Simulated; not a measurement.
## Single-point calculation of CH8N2Si

System: CH8N2Si.
Method: RHF-CCSD(T), frozen core/def2-TZVPP.

The geometry comes from this level: PBE0-D4/def2-TZVP.

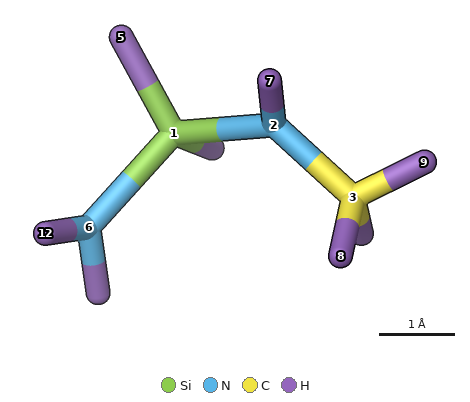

**Figure 1.** The structure (stick view, seen at a tilt; atoms are numbered from 1 in the order of the input). Bond lengths as drawn: C–H 1.09 to 1.10 Å, C–N 1.44 Å, H–N 1.01 Å, H–Si 1.49 Å and N–Si 1.71 to 1.72 Å.

### Input
```yaml
crystal:
  periodic: [false, false, false]
  atoms:
    - {symbol: Si, position_ang: [-0.284751, 0.174149, 1.196589]}
    - {symbol: N, position_ang: [0.282537, -0.615520, -0.214904]}
    - {symbol: C, position_ang: [-0.016195, -0.197933, -1.565077]}
    - {symbol: H, position_ang: [0.072949, 1.612166, 1.075338]}
    - {symbol: H, position_ang: [0.410320, -0.532532, 2.302802]}
    - {symbol: N, position_ang: [-1.962046, 0.211610, 1.561188]}
    - {symbol: H, position_ang: [0.595666, -1.569561, -0.139764]}
    - {symbol: H, position_ang: [-0.913558, -0.671802, -1.984272]}
    - {symbol: H, position_ang: [0.820471, -0.403476, -2.239831]}
    - {symbol: H, position_ang: [-0.181555, 0.883149, -1.583810]}
    - {symbol: H, position_ang: [-2.554140, 0.941896, 1.202974]}
    - {symbol: H, position_ang: [-2.487328, -0.619877, 1.775297]}
basis:
  gaussian: {orbitals: def2-TZVPP}
correlation: {method: ccsd_t}
```

Command:
```bash
dft run in.yaml --threads 8 --pin off --events-out ev --progress --plain --max-ram 19148MiB
```

### What the program printed
```
Functional definition: HF
  name "HF"
  cite "Fock, Z. Phys. 61, 126 (1930) doi:10.1007/BF01340294"
  parent pbe
  exchange = exact_x
  correlation = 0
1419 factors; integrals over basis functions are off by at most 1.3e-3 eV
mean field evaluation 1: about -11981.4913 eV, gradient 4.5e1 eV
mean field evaluation 2: about -11981.6824 eV, gradient 4.6e1 eV
mean field evaluation 4: about -11986.1266 eV, gradient 3.7e0 eV
mean field evaluation 8: about -11986.1797 eV, gradient 2.1e-1 eV
mean field evaluation 16: about -11981.4896 eV, gradient 4.5e1 eV
mean field -11986.17986187 eV, -440.4839853992 hartree, gradient 1.4e-6 eV, S^2 0.000000; 0 other end points of the search recorded, 0 dependent functions left out
8 core orbitals not correlated: weight in the atoms' cores, before any rotation towards them, 1.000 or more for the frozen orbitals, at most 0.000 for the correlated occupied ones
reference -11986.17986187 eV, -440.4839853992 hartree; 13, 13 occupied and 226, 226 virtual orbitals, 1419 factors
second order -19.97378530 eV of doubles, -0.00000000 eV of singles
cycle   1  -20.58503357 eV  change   -6.1e-1 eV  update   8.6e-2
cycle   2  -21.07375796 eV  change   -4.9e-1 eV  update   2.5e-2
cycle   3  -21.15247440 eV  change   -7.9e-2 eV  update   1.1e-2
cycle   4  -21.14526206 eV  change    7.2e-3 eV  update   2.8e-3
cycle   5  -21.14562546 eV  change   -3.6e-4 eV  update   1.5e-3
cycle   6  -21.14580548 eV  change   -1.8e-4 eV  update   4.4e-4
cycle   7  -21.14562887 eV  change    1.8e-4 eV  update   1.7e-4
cycle   8  -21.14561291 eV  change    1.6e-5 eV  update   5.4e-5
cycle   9  -21.14561819 eV  change   -5.3e-6 eV  update   1.6e-5
perturbative correction -0.77399548 eV, -0.0284438092 hartree
Total energy: -12008.09947554 eV, -441.2895163438 hartree
```

### Results in brief

```json
{"quantity": "outcome", "value": "converged"}
{"quantity": "total energy", "value": "−12008.0995 eV"}
{"quantity": "mean-field energy", "value": "−11986.1799 eV"}
{"quantity": "CCSD correlation", "value": "−21.1456 eV"}
{"quantity": "(T) correction", "value": "−0.7740 eV"}
{"quantity": "T1 diagnostic", "value": "0.010"}
{"quantity": "SCF solution under orbital rotations", "value": "stable"}
{"quantity": "hardware", "value": "8 threads of Arm Neoverse V2, 23 GiB of memory available, shared host"}
{"quantity": "wall time", "value": "45 s (CPU time 5.9 min)"}
{"quantity": "peak memory", "value": "5.1 GiB"}
```
